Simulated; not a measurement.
# Geometry relaxation of GeClF₃

The run: geometry relaxation of GeClF₃. Method and program: RKS PBE0-D4/def2-TZVP.

Figures and captions count atoms from 1; the log counts them from 0 in places.

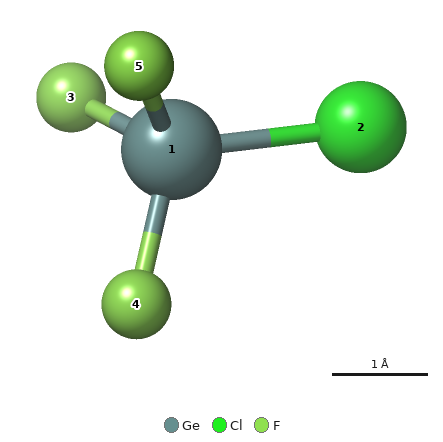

The structure as given in the input (ball-and-stick view, seen at a tilt; atoms are numbered from 1 in the order of the input). Sticks mark near contacts.

The input:
```yaml
crystal:
  periodic: [false, false, false]
  atoms:
    - {symbol: Ge, position_ang: [-0.607990, 0.436576, -0.651906]}
    - {symbol: Cl, position_ang: [0.476687, -0.953515, -1.767319]}
    - {symbol: F, position_ang: [-1.704101, 1.282485, -1.636225]}
    - {symbol: F, position_ang: [-1.503382, -0.316781, 0.578919]}
    - {symbol: F, position_ang: [0.413047, 1.581765, 0.076337]}
basis:
  gaussian: {orbitals: def2-TZVP}
hamiltonian: {xc: pbe0, dispersion: d4}
relax: {f_tol: 0.005, max_steps: 200}
```

Command:
```bash
dft run in.yaml --threads 8 --pin off --events-out ev --progress --plain --max-ram 19148MiB
```

The program's output:
```
Functional definition: PBE0
  name "PBE0"
  cite "Adamo & Barone, J. Chem. Phys. 110, 6158 (1999) doi:10.1063/1.478522"
  cite "Perdew, Burke & Ernzerhof, Phys. Rev. Lett. 77, 3865 (1996) doi:10.1103/PhysRevLett.77.3865"
  parent pbe
  parameter a = 0.25
  parameter kappa = 0.804
  parameter beta = 0.06672455060314922
  exchange = (1 - a)*pbe_x(kappa = kappa, mu = beta*pi^2/3) + a*exact_x
  correlation = pbe_c(beta = beta)
1137 factors; their error is unknown
mean field evaluation 1: about -77176.0995 eV, gradient 5.8e1 eV
mean field evaluation 2: about -77168.1778 eV, gradient 9.8e1 eV
mean field evaluation 4: about -77180.6222 eV, gradient 1.6e0 eV
mean field evaluation 8: about -77180.9615 eV, gradient 3.3e-2 eV
mean field -77180.96149802 eV, -2836.3480199174 hartree, gradient 4.4e-5 eV, S^2 0.000000; 0 other end points of the search recorded, 0 dependent functions left out
the calculation of the forces begins
reference -77180.96151687 eV, -2836.3480206104 hartree; 38, 38 occupied and 140, 140 virtual orbitals, 1137 factors
relax step   1: F+E_penalty+E_count = -77181.06244585 eV  Δ(F+E_penalty+E_count) = +0.000e0 eV  max|allowed force component| = 3.110e-2 eV/Å  Δτ_max = 0.0000 Å  (25 SCF iters, accepted)
these checks for a lower state are left out or cut short: starts, cluster_reference, orbital_swaps, neighbouring_geometries, increment
1137 factors; their error is unknown
mean field evaluation 16: about -77180.6268 eV, gradient 4.7e-1 eV
mean field -77180.96165624 eV, -2836.3480257320 hartree, gradient 8.1e-6 eV, S^2 0.000000; 0 other end points of the search recorded, 0 dependent functions left out
the calculation of the forces begins
reference -77180.96167510 eV, -2836.3480264251 hartree; 38, 38 occupied and 140, 140 virtual orbitals, 1137 factors
relax step   2: F+E_penalty+E_count = -77181.06262006 eV  Δ(F+E_penalty+E_count) = -1.742e-4 eV  max|allowed force component| = 1.081e-2 eV/Å  Δτ_max = 0.0053 Å  (30 SCF iters, accepted)
these checks for a lower state are left out or cut short: starts, cluster_reference, orbital_swaps, neighbouring_geometries, increment
1137 factors; their error is unknown
mean field -77180.96166319 eV, -2836.3480259875 hartree, gradient 7.0e-6 eV, S^2 0.000000; 0 other end points of the search recorded, 0 dependent functions left out
the calculation of the forces begins
reference -77180.96168205 eV, -2836.3480266807 hartree; 38, 38 occupied and 140, 140 virtual orbitals, 1137 factors
relax step   3: F+E_penalty+E_count = -77181.06262259 eV  Δ(F+E_penalty+E_count) = -2.533e-6 eV  max|allowed force component| = 1.300e-2 eV/Å  Δτ_max = 0.0014 Å  (23 SCF iters, accepted)
these checks for a lower state are left out or cut short: starts, cluster_reference, orbital_swaps, neighbouring_geometries, increment
1137 factors; their error is unknown
mean field evaluation 32: about -77180.9617 eV, gradient 3.7e-5 eV
mean field -77180.96166415 eV, -2836.3480260228 hartree, gradient 3.7e-5 eV, S^2 0.000000; 0 other end points of the search recorded, 0 dependent functions left out
the calculation of the forces begins
reference -77180.96168301 eV, -2836.3480267158 hartree; 38, 38 occupied and 140, 140 virtual orbitals, 1137 factors
relax step   4: F+E_penalty+E_count = -77181.06262955 eV  Δ(F+E_penalty+E_count) = -6.958e-6 eV  max|allowed force component| = 4.454e-4 eV/Å  Δτ_max = 0.0004 Å  (19 SCF iters, accepted)
```

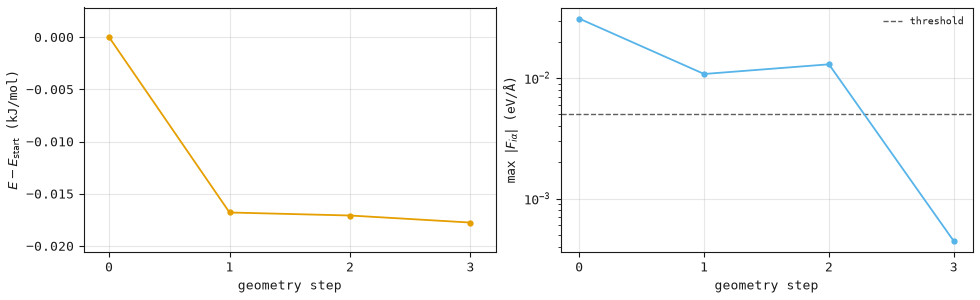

Progress of the relaxation, step by step (the first geometry is step 0 here and step 1 in the log). The energy falls by 0.02 kJ/mol in 3 geometry steps. Largest force component: 0.031 eV/Å at the start, 0.00044 eV/Å at the end. The largest moves after the best rigid fit, 0.004 Å, are those of Ge1 and Cl2. By element the largest moves are Cl 0.004 Å, Ge 0.004 Å, F 0.004 Å. (Atoms are counted from 1 in the order of the input.)

```
1137 factors; their error is unknown
mean field -77180.96166415 eV, -2836.3480260228 hartree, gradient 3.7e-5 eV, S^2 0.000000; 1 other end points of the search recorded, 0 dependent functions left out
the calculation of the forces begins
reference -77180.96168301 eV, -2836.3480267158 hartree; 38, 38 occupied and 140, 140 virtual orbitals, 1137 factors
Total energy: -77181.06264841 eV, -2836.3517371258 hartree
Atom 0 at    -0.610427     0.438443    -0.654275 Å, force     0.000121    -0.000120     0.000053 eV/Å
Atom 1 at     0.477855    -0.953624    -1.763201 Å, force     0.000272    -0.000350    -0.000286 eV/Å
Atom 2 at    -1.706830     1.285066    -1.636851 Å, force    -0.000445     0.000341    -0.000409 eV/Å
Atom 3 at    -1.500755    -0.318337     0.578186 Å, force    -0.000220    -0.000179     0.000382 eV/Å
Atom 4 at     0.414418     1.578982     0.075946 Å, force     0.000272     0.000309     0.000260 eV/Å
Dipole moment:     0.133813    -0.171163    -0.136344 e Å
```

Trajectory as extended XYZ (Å, eV, eV/Å), 4 frames, from step=1 to step=4:
```
5
Properties=species:S:1:pos:R:3:forces:R:3 step=1 energy=-77181.06245
Ge   -0.6080    0.4366   -0.6519   -0.0311   0.0246  -0.0310
Cl    0.4767   -0.9535   -1.7673    0.0035   0.0014   0.0191
F    -1.7041    1.2825   -1.6362    0.0027  -0.0021   0.0028
F    -1.5034   -0.3168    0.5789    0.0158  -0.0086   0.0039
F     0.4130    1.5818    0.0763    0.0090  -0.0153   0.0052
5
Properties=species:S:1:pos:R:3:forces:R:3 step=2 energy=-77181.06262
Ge   -0.6103    0.4383   -0.6543   -0.0108   0.0098  -0.0068
Cl    0.4784   -0.9540   -1.7624    0.0007  -0.0016  -0.0036
F    -1.7074    1.2859   -1.6359    0.0085  -0.0077   0.0033
F    -1.5012   -0.3188    0.5774    0.0006  -0.0004   0.0037
F     0.4147    1.5792    0.0750    0.0010  -0.0001   0.0033
5
Properties=species:S:1:pos:R:3:forces:R:3 step=3 energy=-77181.06262
Ge   -0.6107    0.4387   -0.6541    0.0101  -0.0130  -0.0107
Cl    0.4781   -0.9539   -1.7634   -0.0081   0.0103   0.0081
F    -1.7069    1.2851   -1.6370   -0.0008   0.0009   0.0004
F    -1.5008   -0.3185    0.5782   -0.0010   0.0005   0.0013
F     0.4145    1.5790    0.0760   -0.0002   0.0013   0.0010
5
Properties=species:S:1:pos:R:3:forces:R:3 step=4 energy=-77181.06263
Ge   -0.6104    0.4384   -0.6543    0.0001  -0.0001   0.0001
Cl    0.4779   -0.9536   -1.7632    0.0003  -0.0003  -0.0003
F    -1.7068    1.2851   -1.6369   -0.0004   0.0003  -0.0004
F    -1.5008   -0.3183    0.5782   -0.0002  -0.0002   0.0004
F     0.4144    1.5790    0.0759    0.0003   0.0003   0.0003
```

Summary:

- outcome: converged
- total energy: −77181.0626 eV
- mean-field energy: −77180.9617 eV
- dispersion energy: −0.1010 eV
- SCF solution under orbital rotations: stable
- largest force (length of the vector) at the end: 0.001 eV/Å
- dipole moment: 1.23 D
- hardware: 8 threads of Intel Xeon, 54 GiB of memory available, shared host
- wall time: 4.5 s (CPU time 28 s)
- peak memory: 0.49 GiB
